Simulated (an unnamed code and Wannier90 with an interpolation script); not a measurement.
# Density of states of CaH₂O₂: LDA and G₀W₀

Portlandite (CaH₂O₂) in the trigonal space group P3̄m1, a = 3.589 Å and c = 4.911 Å. LDA levels and G₀W₀ quasiparticle levels, both computed with the unnamed code and interpolated to a dense mesh through Wannier functions; each level is drawn as a Gaussian (σ = 0.21 eV), and only the bands next to the gap are shown, the empty ones as far up as the interpolation can be trusted.

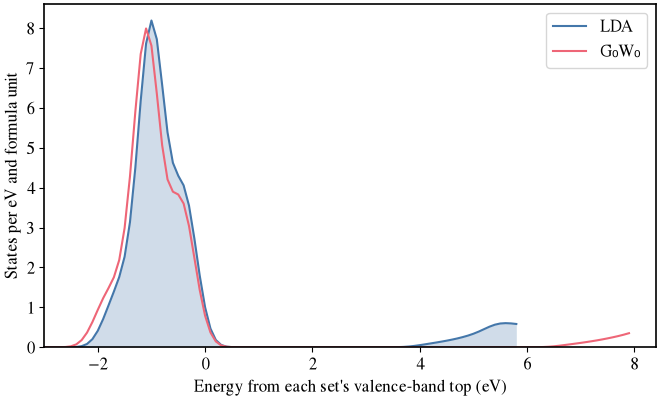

The quasiparticle correction widens the gap from 3.85 to 6.49 eV. The filled bands in the plot are 2.00 eV wide in LDA and 2.20 eV in G₀W₀. Basis and mesh are finite, so the G₀W₀ gap isn't fully converged. It also depends on the LDA levels that it starts from.

Wall times in the study that this comes from, which may hold more runs than are used here (LDA, CaH2O2, 5 atoms), on shared hosts:

| program | run | k-mesh | cutoff | empty bands | screening cutoff | frequencies | hardware | wall time |
| --- | --- | --- | --- | --- | --- | --- | --- | --- |
| unnamed code | G0W0 | 6×6×4 | 420 eV | 206 | 140 eV | contour deformation | 8 threads of Arm Neoverse V2 | 69 s |

Each time is that of one step. Some steps read the files of earlier runs, which need not all be listed here.
